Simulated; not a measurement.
# Mg2Ge (Fm-3m): modes against biaxial strain in the (001) plane

Aim: how do the optical modes of Mg2Ge (Fm-3m) shift and split under this strain?

Main program and level: unnamed code; DFT PBEsol, scalar-relativistic, plane waves, PAW; PAW set soft_1.

The database entry behind the starting cell differs from later determinations by our own check (0.1 to 0.3 % short, probably kX units), so it need not match the best structure at ambient conditions.

## (1) The starting structure

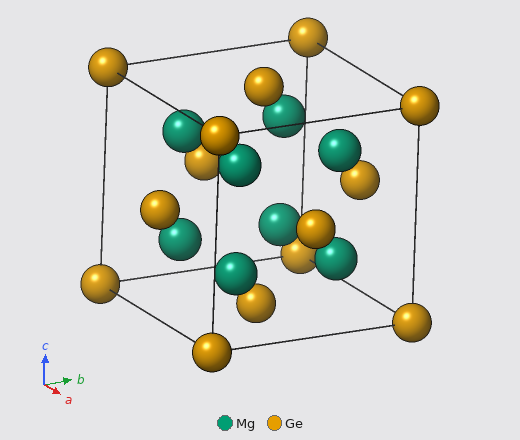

The starting structure, seen slightly off an axis (magnesium teal, germanium orange). This picture shows the conventional cell, with its axes. Some periodic images of atoms are drawn too.

## (2) Bringing the structure to rest

Harmonic phonons are second derivatives at a point where the forces vanish, and they are wanted at zero stress, so atoms and cell are relaxed first.

input.yaml

```yaml
crystal:
  lattice:
    - [0.0, 3.189, 3.189]
    - [3.189, 0.0, 3.189]
    - [3.189, 3.189, 0.0]
  atoms:
    - { symbol: Mg, position: [0.25, 0.25, 0.25] }
    - { symbol: Mg, position: [0.75, 0.75, 0.75] }
    - { symbol: Ge, position: [0.0, 0.0, 0.0] }
kpoints:
  mp_grid: { grid: [10, 10, 10] }
hamiltonian:
  xc: pbesol
  pseudopotentials: { kind: paw, paw: { folder: soft_1 }, xc_functional: pbe }
scf:
  occupations: { method: gaussian, width: 0.01 }
output:
  forces: true
  stress: true
  eigenvalues: true
relax:
  adjacent_minimum: "off"
  f_tol: 0.005
  max_steps: 80
  cell: { stress_tol: 0.05 }
```

The run is started by

```
$ dft run input.yaml --threads 4 --pin off --max-ram 10240MiB --backend cpu --events-out ev --progress --plain --runs-dir out
```

Numbers of over 12 decimals in the logs are rounded to 6 here.

Log:

```text
Engine: dft, x86_64-unknown-linux-gnu
Pseudopotentials: kind: paw
Pseudopotential: Mg, paw, valence charge 10, recommended cutoff 420 eV (normal), soft_1/Mg.paw
Pseudopotential: Ge, paw, valence charge 14, recommended cutoff 420 eV (normal), soft_1/Ge.paw
Functional definition: PBEsol
  exchange = pbesol_x
  correlation = pbesol_c
Crystal: 3 atoms, lattice volume = 64.862 Å³
Basis set: ecut = 420 eV, 1243 PW (Γ), exchange–correlation on 64×64×64 points (8 copies of the dense FFT grid, shifted against one another)
Bands: 21, of which v1, the nominal top of the filled ones, is band 17 counted from 1 (16 counted from 0)
Symmetry: 48 space group operations
Space group: Fm-3m (ITA 225), of the structure as read, at distance tolerance 4.0e-5 Å
k-points: 47 of 1000
Non-local potential: Mg, projectors of the file, l = 0: 3, l = 1: 2, l = 2: 1
Non-local potential: Ge, projectors of the file, l = 0: 2, l = 1: 2, l = 2: 3, l = 3: 1
PAW form: soft (Blöchl's): semilocal exchange-correlation on the pseudo side does not see the compensation charge
PAW frozen core: Mg, regenerated for the run's functional, and the local potential with it (the file was generated under x = pbe(κ = 0.804, μ = 0.219515), c = pbe(β = 0.066725))
PAW frozen core: Ge, regenerated for the run's functional, and the local potential with it (the file was generated under x = pbe(κ = 0.804, μ = 0.219515), c = pbe(β = 0.066725))
PAW one-centre angular grid: Mg, 110 points (default); XC on 64 Gauss nodes
PAW one-centre angular grid: Ge, 590 points (default); XC on 64 Gauss nodes
Initial density: superposition of atomic densities (chi_scale 0.1, normalization cell, long waves kept (reshape's long-wave potential 0.00 eV rms))
Initial wavefunctions: pseudopotential atomic-orbital guess
Functional: x = pbesol(κ = 0.804, μ = 0.123457), c = pbesol(β = 0.046)
SCF iter   1: F=—  HF=-8078.546802 eV  |F-HF|=—  |Δ(HF+E_count)|=         —  Δρ=3.25e-2  dr2=5.53e-1  ethr=3.10e-3  ⟨swp⟩=6.1  Hψ=4444  notcnv=0
preconditioner: auto → none  [insulator: Δε(μ)=0.253 eV  Ē_g=7.514 eV  σ=0.010 eV  W_gap=1.00  n_scr=14 (ndim 8)  ℏωp=13.0 eV  f_vac=0.000  D(μ)=0.00/eV (n_scr^D=0)  ε∞_Penn≈4.0]
SCF iter   2: F=—  HF=-8078.452304 eV  |F-HF|=—  |Δ(HF+E_count)|=   9.45e-2  Δρ=1.32e-2  dr2=8.56e-2  ethr=1.63e-3  ⟨swp⟩=2.0  Hψ=1973  notcnv=0
SCF iter   3: F=—  HF=-8078.463225 eV  |F-HF|=—  |Δ(HF+E_count)|=   1.09e-2  Δρ=3.07e-3  dr2=5.22e-3  ethr=2.52e-4  ⟨swp⟩=2.0  Hψ=1598  notcnv=0
SCF iter   4: F=—  HF=-8078.462073 eV  |F-HF|=—  |Δ(HF+E_count)|=   1.15e-3  Δρ=1.35e-3  dr2=4.76e-4  ethr=1.54e-5  ⟨swp⟩=2.5  Hψ=1646  notcnv=0
SCF iter   5: F=—  HF=-8078.462397 eV  |F-HF|=—  |Δ(HF+E_count)|=   3.23e-4  Δρ=2.65e-4  dr2=4.35e-5  ethr=1.40e-6  ⟨swp⟩=2.0  Hψ=1595  notcnv=0
SCF iter   6: F=—  HF=-8078.462376 eV  |F-HF|=—  |Δ(HF+E_count)|=   2.08e-5  Δρ=1.23e-5  dr2=3.54e-8  ethr=2.94e-10  ⟨swp⟩=5.1  Hψ=5409  notcnv=0
SCF iter   7: F=-8078.462376 eV  HF=-8078.462376 eV  |F-HF|=1.09e-9  |Δ(HF+E_count)|=   5.81e-8  Δρ=2.29e-6  dr2=1.37e-9  ethr=1.04e-10  ⟨swp⟩=4.3  Hψ=3311  notcnv=0
SCF 1 converged in 7 iterations: F = -8078.462376 eV  dr2 = 1.37e-9
  greatest PAW one-centre occupation: 1.000 electrons in one spin orbital (limit 2), on the Mg atom at site 1 (counted from 0), in its partial waves of l = 0
relax step   1: F+E_penalty+E_count = -8078.46237582 eV  Δ(F+E_penalty+E_count) = +0.000e0 eV  max|allowed force component| = 2.467e-17 eV/Å  Δτ_max = 0.0000 Å  P = -0.345 GPa  Ω = 64.862 Å³  (7 SCF iters, dr2 threshold 1.00e-7 eV, accepted)
Crystal: 3 atoms, lattice volume = 64.343 Å³
Initial density: handed on by an earlier stage of this run
Initial wavefunctions: those handed on with the density
iter 1 solved again at ethr=1.58e-7 eV; its pass at ethr=3.10e-3 eV (dr2=5.36e-5 eV) is discarded
SCF iter   1: F=—  HF=-8078.462867 eV  |F-HF|=—  |Δ(HF+E_count)|=         —  Δρ=2.40e-4  dr2=5.01e-5  ethr=1.58e-7  ⟨swp⟩=2.5  Hψ=5362  notcnv=0
preconditioner: auto → none  [insulator: Δε(μ)=0.083 eV  Ē_g=7.441 eV  σ=0.010 eV  W_gap=1.00  n_scr=14 (ndim 8)  ℏωp=13.1 eV  f_vac=0.021  D(μ)=0.00/eV (n_scr^D=0)  ε∞_Penn≈4.1]
SCF iter   2: F=—  HF=-8078.462852 eV  |F-HF|=—  |Δ(HF+E_count)|=   1.45e-5  Δρ=1.12e-4  dr2=8.45e-6  ethr=1.47e-7  ⟨swp⟩=1.0  Hψ=987  notcnv=0
SCF iter   3: F=-8078.462851 eV  HF=-8078.462851 eV  |F-HF|=5.23e-8  |Δ(HF+E_count)|=   1.26e-6  Δρ=1.53e-5  dr2=1.30e-7  ethr=8.75e-10  ⟨swp⟩=4.0  Hψ=4038  notcnv=0
SCF 2 converged in 3 iterations: F = -8078.462851 eV  dr2 = 1.30e-7
relax step   2: F+E_penalty+E_count = -8078.46285069 eV  Δ(F+E_penalty+E_count) = -4.749e-4 eV  max|allowed force component| = 4.934e-17 eV/Å  Δτ_max = 0.0000 Å  P = +0.073 GPa  Ω = 64.343 Å³  energy of the carried Pulay correction = +2.944e-5 eV  (3 SCF iters, dr2 threshold 2.98e-7 eV, accepted)
Crystal: 3 atoms, lattice volume = 64.433 Å³
iter 1 solved again at ethr=2.79e-9 eV; its pass at ethr=3.10e-3 eV (dr2=9.48e-7 eV) is discarded
SCF iter   1: F=—  HF=-8078.462870 eV  |F-HF|=—  |Δ(HF+E_count)|=         —  Δρ=2.95e-5  dr2=8.17e-7  ethr=2.79e-9  ⟨swp⟩=3.0  Hψ=5416  notcnv=0
preconditioner: auto → none  [insulator: Δε(μ)=0.082 eV  Ē_g=7.434 eV  σ=0.010 eV  W_gap=1.00  n_scr=14 (ndim 8)  ℏωp=13.1 eV  f_vac=0.023  D(μ)=0.00/eV (n_scr^D=0)  ε∞_Penn≈4.1]
SCF iter   2: F=—  HF=-8078.462866 eV  |F-HF|=—  |Δ(HF+E_count)|=   4.27e-6  Δρ=1.38e-5  dr2=1.43e-7  ethr=2.40e-9  ⟨swp⟩=2.1  Hψ=1542  notcnv=0
SCF iter   3: F=-8078.462866 eV  HF=-8078.462866 eV  |F-HF|=1.01e-8  |Δ(HF+E_count)|=   3.75e-8  Δρ=2.98e-6  dr2=8.24e-9  ethr=3.93e-11  ⟨swp⟩=3.0  Hψ=3818  notcnv=0
SCF 3 converged in 3 iterations: F = -8078.462866 eV  dr2 = 8.24e-9
relax step   3: F+E_penalty+E_count = -8078.46286594 eV  Δ(F+E_penalty+E_count) = -1.525e-5 eV  max|allowed force component| = 5.821e-17 eV/Å  Δτ_max = 0.0000 Å  P = -0.001 GPa  Ω = 64.433 Å³  energy of the carried Pulay correction = +2.431e-5 eV  (3 SCF iters, dr2 threshold 1.33e-8 eV, accepted)
Initial wavefunctions: pseudopotential atomic-orbital guess (no wavefunctions were taken with the density)
iter 1 solved again at ethr=4.00e-8 eV; its pass at ethr=3.10e-3 eV (dr2=1.36e-5 eV) is discarded
SCF iter   1: F=—  HF=-8078.462846 eV  |F-HF|=—  |Δ(HF+E_count)|=         —  Δρ=3.92e-6  dr2=9.12e-9  ethr=4.00e-8  ⟨swp⟩=4.0  Hψ=7381  notcnv=0
SCF iter   2: F=—  HF=-8078.462842 eV  |F-HF|=—  |Δ(HF+E_count)|=   3.63e-6  Δρ=1.76e-6  dr2=6.05e-10  ethr=2.68e-11  ⟨swp⟩=2.8  Hψ=1955  notcnv=0
SCF iter   3: F=—  HF=-8078.462842 eV  |F-HF|=—  |Δ(HF+E_count)|=  3.71e-10  Δρ=8.53e-7  dr2=1.89e-10  ethr=1.78e-12  ⟨swp⟩=2.0  Hψ=1410  notcnv=0
SCF iter   4: F=-8078.462842 eV  HF=-8078.462842 eV  |F-HF|=1.82e-12  |Δ(HF+E_count)|=  6.64e-11  Δρ=7.58e-8  dr2=1.75e-12  ethr=1.00e-12  ⟨swp⟩=4.4  Hψ=4599  notcnv=0
SCF 4 converged in 4 iterations: F = -8078.462842 eV  dr2 = 1.75e-12
relax step   4: F+E_penalty+E_count = -8078.46284204 eV  Δ(F+E_penalty+E_count) = +2.390e-5 eV  max|allowed force component| = 8.327e-17 eV/Å  Δτ_max = 0.0000 Å  P = -0.000 GPa  Ω = 64.433 Å³  stress off target by 4.67e-4 GPa  SCF on the basis re-selected at this cell (its energy is not comparable with the rows above)  (4 SCF iters)
basis re-selected at this cell: Δ(F+E_penalty+E_count) = +2.390e-5 eV, ΔP = +0.000 GPa vs the last step (what re-selecting the basis moved, of the pressure what is left beyond the Pulay correction that the steps carried, after the strain that the cell walked since its last selection, with what the two solves' SCF thresholds leave and, on support functions, any second-order correction that the steps lacked; it is no m [...]
SCF converged after 4 iterations
Free energy (F): -8078.462842 eV
Harris-Foulkes:  -8078.462842 eV  (|F-HF|=1.82e-12)
Internal energy: -8078.462842 eV  (E = F + TS)
E sigma→0 (E₀):  -8078.462842 eV
Fermi energy:    6.899770 eV
--- Per-component energies (eV) ---
  E_band       = -849.864906
  E_kinetic    = 233.668528
  E_local      = -5694.027553  (includes V_loc(G=0)·N_el)
  E_nonlocal   = 610.539239
  E_hartree    = 2255.360298
  E_xc         = -124.032826
  E_vxc        = -133.843157  (∫ρ·V_xc dr)
  E_paw        = -2552.264597  (= ΣΔE_a)
  E_vpaw       = -376.922241  (= ΣTr[D̂ρ^β])
  E_aug_tail   = -0.000311  (compensation charges beyond the density's cutoff)
  E_ewald      = -2808.741282
  E_core_change = 1.035662  (= ΣΔE_core)
  E_smearing   = -0.000000  (= −TS)
  E_closure    = -0.000000  (closes the sum)
  Σ components = -8078.462842   (vs F -8078.462842, Δ=0.00e0)
--- Forces (eV/Å), atoms counted from 1 ---
  atom   1  Mg     0.00000000     0.00000000     0.00000000
  atom   2  Mg    -0.00000000    -0.00000000    -0.00000000
  atom   3  Ge    -0.00000000     0.00000000     0.00000000
  max |Σ_I F_I| component: 4.63e-18 eV/Å
--- Stress (GPa, compression-positive) ---
       -0.000467      -0.000000       0.000000
        0.000000      -0.000467       0.000000
       -0.000000      -0.000000      -0.000467
  P = ⅓ Tr σ = -0.0005 GPa (-0.005 kbar)
--- Band table (eV; the first three rows and the last of 47) ---
  k-point 0: bands = [... 13 lower, -2.9321, 6.8588, 6.8588, 6.8588, 7.8929, 9.6981, 9.6981, 9.6981]
  k-point 1: bands = [... 13 lower, -2.8477, 5.8488, 6.7528, 6.7528, 8.4576, 9.8901, 9.8901, 9.9630]
  k-point 2: bands = [... 13 lower, -2.6046, 4.4810, 6.5279, 6.5279, 8.4161, 10.1599, 10.1599, 11.0466]
  k-point 46: bands = [... 13 lower, -1.1893, 2.8693, 3.5301, 4.1744, 9.0587, 9.7535, 11.2064, 11.6581]
--- Relaxed structure (3 steps of the walk, 3 accepted, 1 SCFs on fresh bases) ---
  F+E_penalty+E_count = -8078.46284204 eV   max|allowed force component| = 8.327e-17 eV/Å   (the final SCF, on the basis selected at the relaxed cell)
  cell:  # Å, volume = 64.4332 Å³
    - [0, 3.181948, 3.181948]
    - [3.181948, 0, 3.181948]
    - [3.181948, 3.181948, 0]
  atoms:
    - { symbol: Mg, position: [0.25, 0.25, 0.25] }
    - { symbol: Mg, position: [0.75, 0.75, 0.75] }
    - { symbol: Ge, position: [0, 0, 0] }
```

Run time: 2.3 s. Hardware: 4 threads of AMD EPYC 9R14 (Zen 4), shared host; peak memory 0.5 GiB.

Step by step:

| step | energy less that of the first step (eV) | largest force component (eV/Å) | pressure (GPa) | volume (Å³) |
| --- | --- | --- | --- | --- |
| 1 | 0.0000 | 0.0000 | -0.34 | 64.86 |
| 2 | -0.0005 | 0.0000 | 0.07 | 64.34 |
| 3 | -0.0005 | 0.0000 | 0.00 | 64.43 |
| 4* | -0.0005 | 0.0000 | 0.00 | 64.43 |

Relaxation steps marked * repeat the geometry before them on a plane-wave basis chosen anew for their cell, so energy and pressure can jump there.

The run keeps the 48 symmetry operations that it works with, so distortions that break them were not tested.

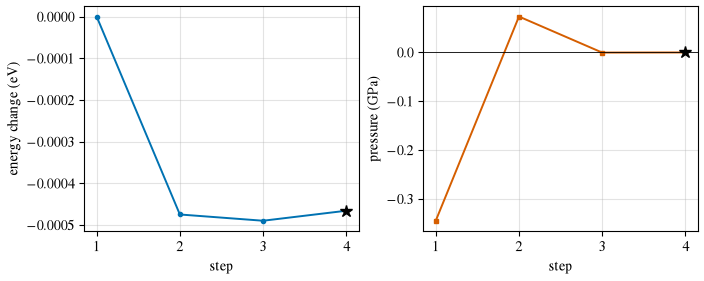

Energy and pressure along the relaxation. Stars mark steps on a basis chosen anew.

| conventional cell, symmetrised | before | after | change |
| --- | --- | --- | --- |
| a (Å) | 6.378 | 6.364 | -0.2 % |
| b (Å) | 6.378 | 6.364 | -0.2 % |
| c (Å) | 6.378 | 6.364 | -0.2 % |
| volume (Å³/atom) | 21.62 | 21.48 | -0.7 % |

Final coordinates:

```
Mg Ge
1.0
     0.00000    3.18195    3.18195
     3.18195    0.00000    3.18195
     3.18195    3.18195    0.00000
Mg Ge
2 1
Direct
  0.25000 0.25000 0.25000
  0.75000 0.75000 0.75000
  0.00000 0.00000 0.00000
```

Numbers from this step:

| Item | Value |
| --- | --- |
| pressure | -4.67e-4 GPa |
| gap on the k-mesh | 0.08199 eV |
| volume per atom | 21.48 Å³ |

In this step the volume went from 21.62 to 21.48 Å³/atom.

## (3) Tight relaxation

Phonons need small forces and stress, so the relaxation is finished with tight tolerances on 12×12×12 k points.

input.yaml, the sections that differ from step 2:

```yaml
crystal:
  lattice:
    - [0.0, 3.1819484353, 3.1819484353]
    - [3.1819484353, 0.0, 3.1819484353]
    - [3.1819484353, 3.1819484353, 0.0]
  atoms:
    - { symbol: Mg, position: [0.25, 0.25, 0.25] }
    - { symbol: Mg, position: [0.75, 0.75, 0.75] }
    - { symbol: Ge, position: [0.0, 0.0, 0.0] }
kpoints:
  mp_grid: { grid: [12, 12, 12] }
relax:
  adjacent_minimum: "off"
  f_tol: 0.001
  max_steps: 60
  cell: { stress_tol: 0.01 }
# hamiltonian, scf, output: as in step 2
```

Log:

```text
[...]
Crystal: 3 atoms, lattice volume = 64.433 Å³
Basis set: ecut = 420 eV, 1243 PW (Γ), exchange–correlation on 64×64×64 points (8 copies of the dense FFT grid, shifted against one another)
Bands: 21, of which v1, the nominal top of the filled ones, is band 17 counted from 1 (16 counted from 0)
Symmetry: 48 space group operations
[...]
k-points: 72 of 1728
[...]
--- Relaxed structure (1 steps of the walk, 1 accepted, 1 SCFs on fresh bases) ---
[...]
cell:  # Å, volume = 64.4332 Å³
    - [0.0, 3.1819484353, 3.1819484353]
    - [3.1819484353, 0.0, 3.1819484353]
    - [3.1819484353, 3.1819484353, 0.0]
  atoms:
    - { symbol: Mg, position: [0.25, 0.25, 0.25] }
    - { symbol: Mg, position: [0.750000, 0.750000, 0.750000] }
    - { symbol: Ge, position: [0.0, 0.0, 0.0] }
[key lines of the parts left out:]
SCF converged after 5 iterations
Free energy (F): -8078.463689 eV
Fermi energy:    6.899448 eV
P = ⅓ Tr σ = 0.0051 GPa (0.051 kbar)
```

Elapsed: 2 s, on 4 threads; peak memory 0.52 GiB; 6.7 s of CPU time.

Little changed from the start: no atom moved by 0.005 Å and no cell edge by 0.1 %.

This step gave:

| Property | Result |
| --- | --- |
| pressure | 0.005096 GPa |
| gap on the k-mesh | 0.08256 eV |

The forces vanish by symmetry and the pressure is 0.005 GPa, within the tolerances set. The cell now holds 21.48 Å³/atom.

## (4) Zone-centre response at rest

The force constants come from the linear response of the density to a displacement.

The modes at rest are the reference of the series.

Edit input.yaml of step 3 so:

```diff
@@ -17,9 +17,4 @@
 output:
-  forces: true
-  stress: true
   eigenvalues: true
-relax:
-  adjacent_minimum: "off"
-  f_tol: 0.001
-  max_steps: 60
-  cell: { stress_tol: 0.01 }
+phonons:
+  method: dfpt
```

Log:

```text
zone centre: on kpoints.mp_grid the ground state, and the responses unless they are solved on pairs of k-points, stand on 163 of the mesh's 1728 k-points, reduced under 8 symmetry operations, with k and −k counted as one. Each operation leaves every solved displacement unchanged or reverses it
[...]
Crystal: 3 atoms, lattice volume = 64.433 Å³
Basis set: ecut = 420 eV, 1243 PW (Γ), exchange–correlation on 64×64×64 points (8 copies of the dense FFT grid, shifted against one another)
Bands: 21, of which v1, the nominal top of the filled ones, is band 17 counted from 1 (16 counted from 0)
Symmetry: 48 space group operations
k-points: 163 of 1728 (irreducible under 8 space group operations, time reversal used)
[...]
SCF iter   1: F=—  HF=-8078.548812 eV  |F-HF|=—  |Δ(HF+E_count)|=         —  Δρ=3.26e-2  dr2=5.54e-1  ethr=3.10e-3  ⟨swp⟩=6.1  Hψ=15457  notcnv=0
[...]
SCF iter   9: F=-8078.463689 eV  HF=-8078.463689 eV  |F-HF|=0.00e0  |Δ(HF+E_count)|=  9.09e-12  Δρ=2.18e-8  dr2=1.07e-13  ethr=1.00e-12  ⟨swp⟩=5.2  Hψ=13894  notcnv=0
the search or the solves at the SCF's close seem to have found levels that the self-consistency loop had missed (the run counts 2). By its estimate they hold under 1e-12 electrons; where the run keeps them, the occupations were computed again with them
SCF 1 converged in 9 iterations: F = -8078.463689 eV  dr2 = 1.07e-13
[...]
DFPT response loops at Γ: preconditioner auto → Resta (q_TF=auto, 2.453 Å⁻¹)  ε∞=27.0 (no band partly filled); β = 1.00, the filter's whole step (`scf.mixing.beta` (0.50) is not read by the response loops at its default; to damp them type it under 1.00, their step now; it binds the ground state too); Broyden in place of MSR1
SCF converged after 9 iterations
Free energy (F): -8078.463689 eV
[...]
Internal energy: -8078.463689 eV  (E = F + TS)
E sigma→0 (E₀):  -8078.463689 eV
Fermi energy:    6.899448 eV
[...]
--- Band table (eV; the first three rows and the last of 163) ---
  k-point 0: bands = [... 13 lower, -2.9327, 6.8582, 6.8582, 6.8582, 7.8925, 9.6980, 9.6980, 9.6980]
  k-point 1: bands = [... 13 lower, -2.8739, 6.0739, 6.7823, 6.7823, 8.3838, 9.8366, 9.8366, 9.8598]
  k-point 2: bands = [... 13 lower, -2.7023, 4.9296, 6.6061, 6.6061, 8.4873, 10.1046, 10.1046, 10.6333]
  k-point 162: bands = [... 13 lower, -1.1870, 3.1719, 3.1719, 4.1244, 9.5963, 10.5904, 10.6732, 10.6732]
--- Phonons (Γ-DFPT): 2 representative perturbations + reference, on 163 of 1728 k-points (Σ response iterations 6) ---
  k mesh reduced under 8 symmetry operations, with k and −k counted as one. Each operation leaves every solved displacement unchanged or reverses it
  ASR residual: 2.295e-5 → 0.000e0 eV/Å²; symmetrization residual: 4.902e-7 eV/Å²
  ASR residual per site (eV/Å²): 2.30e-5 2.30e-5 7.10e-7
  Γ frequencies (cm⁻¹): 0.00 0.00 0.00 215.80 215.80 215.80 255.43 255.43 255.43
  non-analytic LO–TO correction: not included (Born effective charges unavailable; polar crystals: no LO–TO splitting at Γ)
```

It took 9.7 s on 4 threads; peak memory 0.97 GiB; 35 s of CPU time.

The column dr2 measures how far the density is from self-consistency, as an energy; F and HF (Harris–Foulkes) agree once it is small.

This step gave:

```
sum-rule residual before enforcement                    : 2.30e-5 eV/Å²
point group                                             : m-3m
highest optical mode at the zone centre (no LO-TO term) : 255.4 cm⁻¹
lowest optical zone-centre mode                         : 215.8 cm⁻¹
```

Without the LO-TO term. Patterns of degenerate modes are one choice out of their space. Modes at Γ, with each element's share of the kinetic energy:

| mode | frequency (cm⁻¹) | symmetry | Mg % | Ge % |
| --- | --- | --- | --- | --- |
| 1 | 0.0 | acoustic | 40 | 60 |
| 2 | 0.0 | acoustic | 40 | 60 |
| 3 | 0.0 | acoustic | 40 | 60 |
| 4 | 215.8 | T1u | 60 | 40 |
| 5 | 215.8 | T1u | 60 | 40 |
| 6 | 215.8 | T1u | 60 | 40 |
| 7 | 255.4 | T2g | 100 | 0 |
| 8 | 255.4 | T2g | 100 | 0 |
| 9 | 255.4 | T2g | 100 | 0 |

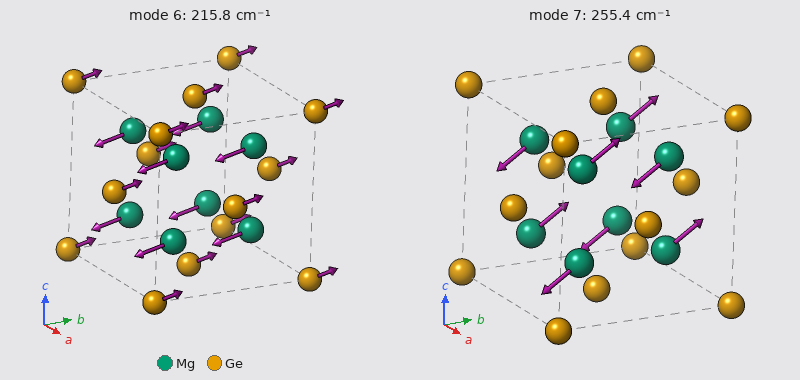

Displacement patterns of modes 6 and 7 at Γ; arrows are exaggerated. Some periodic images of atoms are drawn too.

Before it was imposed, the acoustic sum rule was missed by 2.3e-5 eV/Å². Small misses are needed for a sound result but don't prove that mesh and cutoff are converged. The lowest optical mode is real, 216 cm⁻¹.

(Continued in part 2 of 2.)

[Logs are printed without paths, hosts, clocks, repeated set-up lines and the standing remarks that a program may print on its own settings, such as how far it seeks lower states.]

[Hosts, paths, dates, database ids (printed as entryN), source tags and the programs' standing remarks are cut or masked in the printed files.]
